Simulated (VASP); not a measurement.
# Band-edge properties of BaS, part 3 of 8

Wanted: where the band edges of BaS lie, how heavy the carriers are and how strain moves the gap. The start is a cell from a database of measured crystal structures.

VASP 6.6.1, plane waves and PAW; the level of theory is named at each step.

Still holding for the runs below: LASPH is switched on together with spin-orbit coupling, so the change from the scalar run holds both.

So far, least gap on mesh and path (eV): step 3 (bands on a dense mesh, PBE) 2.11; step 5 (bands with spin-orbit coupling, PBE, spin-orbit coupling) 2.06.

## (6) Effective masses with spin-orbit coupling

Level of this step: PBE, spin-orbit coupling; plane waves and PAW (Ba_sv, S) (VASP).

The masses are taken again with the coupling, at the edges of the step before.

File INCAR:

```
SYSTEM = BaS
PREC = Accurate
ENCUT = 400
EDIFF = 1E-08
NELM = 100
ISMEAR = 0
SIGMA = 0.02
LREAL = .FALSE.
ALGO = Normal
GGA = PE
LNONCOLLINEAR = .TRUE.
MAGMOM = 0 0 0 0 0 0
NBANDS = 28
GGA_COMPAT = .FALSE.
LASPH = .TRUE.
LSORBIT = .TRUE.
LORBIT = 11
LWAVE = .FALSE.
LCHARG = .FALSE.
KPAR = 4
```

File POSCAR:

```
BaS
1.0
    0.0000000000      3.1937500000      3.1937500000
    3.1937500000      0.0000000000      3.1937500000
    3.1937500000      3.1937500000      0.0000000000
Ba S
1 1
Direct
    0.0000000000      0.0000000000      0.0000000000
    0.5000000000      0.5000000000      0.5000000000
```

File KPOINTS:

```
Automatic mesh
0
Gamma
8 8 8
0 0 0
```

File KPOINTS_OPT:

```
points round the band edges
26
Reciprocal
  0.0000000000   0.0000000000   0.0000000000 1
  0.5000000000   0.5000000000   0.0000000000 1
 -0.0000000000  -0.0040664088  -0.0040664088 1
  0.0000000000   0.0040664088   0.0040664088 1
 -0.0040664088   0.0000000000  -0.0040664088 1
  0.0040664088   0.0000000000   0.0040664088 1
 -0.0040664088  -0.0040664088   0.0000000000 1
  0.0040664088   0.0040664088   0.0000000000 1
 -0.0000000000  -0.0152490330  -0.0152490330 1
  0.0000000000   0.0152490330   0.0152490330 1
 -0.0152490330   0.0000000000  -0.0152490330 1
  0.0152490330   0.0000000000   0.0152490330 1
 -0.0152490330  -0.0152490330   0.0000000000 1
  0.0152490330   0.0152490330   0.0000000000 1
  0.5000000000   0.4959335912  -0.0040664088 1
  0.5000000000   0.5040664088   0.0040664088 1
  0.4959335912   0.5000000000  -0.0040664088 1
  0.5040664088   0.5000000000   0.0040664088 1
  0.4959335912   0.4959335912   0.0000000000 1
  0.5040664088   0.5040664088   0.0000000000 1
  0.5000000000   0.4847509670  -0.0152490330 1
  0.5000000000   0.5152490330   0.0152490330 1
  0.4847509670   0.5000000000  -0.0152490330 1
  0.5152490330   0.5000000000   0.0152490330 1
  0.4847509670   0.4847509670   0.0000000000 1
  0.5152490330   0.5152490330   0.0000000000 1
```

Potentials, in the order of the species: Ba_sv and S (PBE family, release 64).

The run is started by

```bash
mpirun -np 4 vasp_ncl
```

The log of the run:

```text
[... set-up lines as in an earlier step ...]
 entering main loop
       N       E                     dE             d eps       ncg     rms          rms(c)
[... 12 cycles as in an earlier step ...]
DAV:  13    -0.103793036420E+02   -0.24088E-05   -0.30598E-06  2052   0.123E-02    0.471E-03
DAV:  14    -0.103793039170E+02   -0.27500E-06   -0.92996E-07  1796   0.617E-03    0.125E-03
DAV:  15    -0.103793039016E+02    0.15384E-07   -0.37901E-08  2124   0.106E-03    0.892E-04
DAV:  16    -0.103793039170E+02   -0.15346E-07   -0.11316E-08  1672   0.820E-04    0.336E-04
DAV:  17    -0.103793039336E+02   -0.16563E-07   -0.37123E-09   980   0.370E-04    0.404E-04
DAV:  18    -0.103793039466E+02   -0.13051E-07   -0.88031E-10   964   0.182E-04    0.101E-04
DAV:  19    -0.103793039440E+02    0.26093E-08   -0.23143E-10   928   0.933E-05
   1 F= -.10379304E+02 E0= -.10379304E+02  d E =-.265787E-40  mag=     0.0000    -0.0000    -0.0000
 Start KPOINTS_OPT (optional k-point list driver)
k-point batch [1-26\26]
       N       E                     dE             ncg
DAV:   1    -0.585196043437E+03   -0.61900E+04     1456
DAV:   2    -0.288734776299E+04   -0.23022E+04     1888
DAV:   3    -0.304585858601E+04   -0.15851E+03     1964
DAV:   4    -0.304994103767E+04   -0.40825E+01     1964
DAV:   5    -0.304999631956E+04   -0.55282E-01     1704
DAV:   6    -0.304999819076E+04   -0.18712E-02     1920
DAV:   7    -0.304999824321E+04   -0.52451E-04     1740
DAV:   8    -0.304999824536E+04   -0.21486E-05     1772
DAV:   9    -0.304999824545E+04   -0.88941E-07     1248
DAV:  10    -0.304999824546E+04   -0.47953E-08     1232
```

It took 26 s on 4 MPI ranks of Intel Xeon 6975P-C (Granite Rapids), shared host; peak memory 1.2 GiB; 99 s of CPU time.

From OUTCAR (step 6):

```text
   NELECT =      16.0000    total number of electrons

 E-fermi :   1.6846

 k-point     1 :       0.0000    0.0000    0.0000
  band No.  band energies     occupation
    ...
     12       1.3587      1.00000
     13       1.5020      1.00000
     14       1.5020      1.00000
     15       1.5020      1.00000
     16       1.5020      1.00000
     17       5.0500      0.00000
     18       5.0500      0.00000
     19       5.2948      0.00000
     20       5.2948      0.00000
     21       5.2948      0.00000
    ...

  Total        0.5756798      0.5756798      0.5756798     -0.0000000      0.0000000      0.0000000
  in kB       14.1565967     14.1565967     14.1565967     -0.0000000      0.0000000      0.0000000
  external PRESSURE =      14.1565967 kB  Pullay stress =       0.0000000 kB

  FREE ENERGIE OF THE ION-ELECTRON SYSTEM (eV)
  ---------------------------------------------------
  free  energy   TOTEN  =       -10.3793039440 eV

  energy  without entropy=      -10.3793039440  energy(sigma->0) =      -10.37930394

 Spin-Orbit-Coupling matrix elements
 Ion:    1  E_soc:     -0.3889636
 Ion:    2  E_soc:     -0.0023875

 magnetization (x)
# of ion       s       p       d       tot
------------------------------------------
    1        0.000   0.000  -0.000  -0.000
    2       -0.000   0.000   0.000  -0.000
--------------------------------------------------
tot         -0.000   0.000  -0.000  -0.000

 magnetization (y)
# of ion       s       p       d       tot
------------------------------------------
    1        0.000   0.000  -0.000  -0.000
    2       -0.000   0.000   0.000   0.000
--------------------------------------------------
tot         -0.000   0.000  -0.000   0.000

 magnetization (z)
# of ion       s       p       d       tot
------------------------------------------
    1       -0.000   0.000   0.000  -0.000
    2       -0.000   0.000   0.000  -0.000
--------------------------------------------------
tot         -0.000   0.000   0.000  -0.000

[... 10 parts as in an earlier step ...]

[... 8 further parts left out ...]
```

Numbers from this step:

```yaml
scf_cycles: 19
pressure: 1.416 GPa
```

The spin moment in the PAW sphere vanishes on all atoms.

On-site spin-orbit energy by atom:

| atom | on-site spin-orbit energy (eV) |
| --- | --- |
| Ba1 | -0.389 |
| S2 | -0.002 |

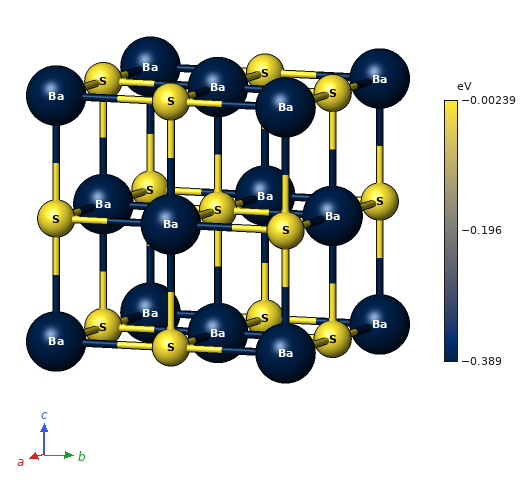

Atoms coloured by on-site spin-orbit energy. Some periodic images of atoms are drawn too.

Central differences; holes have negative curvature. Effective masses along the Cartesian axes:

```
edge  band from the gap  direction  step (Å⁻¹)  mass (electron masses)
 VBM                 -1          x       0.008                  -2.427
 VBM                 -2          x       0.008                  -2.427
 VBM                 -3          x       0.008                 -0.2909
 VBM                 -4          x       0.008                 -0.2909
 VBM                 -1          y       0.008                  -2.427
 VBM                 -2          y       0.008                  -2.427
 VBM                 -3          y       0.008                 -0.2909
 VBM                 -4          y       0.008                 -0.2909
 VBM                 -1          z       0.008                  -2.427
 VBM                 -2          z       0.008                  -2.427
 VBM                 -3          z       0.008                 -0.2909
 VBM                 -4          z       0.008                 -0.2909
 VBM                 -1          x        0.03                   -2.44
 VBM                 -2          x        0.03                   -2.44
 VBM                 -3          x        0.03                 -0.3008
 VBM                 -4          x        0.03                 -0.3008
 VBM                 -1          y        0.03                   -2.44
 VBM                 -2          y        0.03                   -2.44
 VBM                 -3          y        0.03                 -0.3008
 VBM                 -4          y        0.03                 -0.3008
 VBM                 -1          z        0.03                   -2.44
 VBM                 -2          z        0.03                   -2.44
 VBM                 -3          z        0.03                 -0.3008
 VBM                 -4          z        0.03                 -0.3008
 CBM                  1          x       0.008                   0.315
 CBM                  2          x       0.008                   0.315
 CBM                  1          y       0.008                   0.315
 CBM                  2          y       0.008                   0.315
 CBM                  1          z       0.008                   1.259
 CBM                  2          z       0.008                   1.259
 CBM                  1          x        0.03                  0.3157
 CBM                  2          x        0.03                  0.3157
 CBM                  1          y        0.03                  0.3157
 CBM                  2          y        0.03                  0.3157
 CBM                  1          z        0.03                   1.259
 CBM                  2          z        0.03                   1.259
```

[end of part 3 of 8]

[Lines on the potential files, build, host, timing and source positions are cut from VASP's logs without a mark.]

[Logs are printed without paths, hosts, clocks, repeated set-up lines and the standing remarks that a program may print on its own settings, such as how far it seeks lower states.]

[Hosts, paths, dates, database ids (printed as entryN), source tags and the programs' standing remarks are cut or masked in the printed files.]

[In band tables of VASP the shares of atoms and orbitals are scaled to a sum of 1 inside the atoms' spheres.]
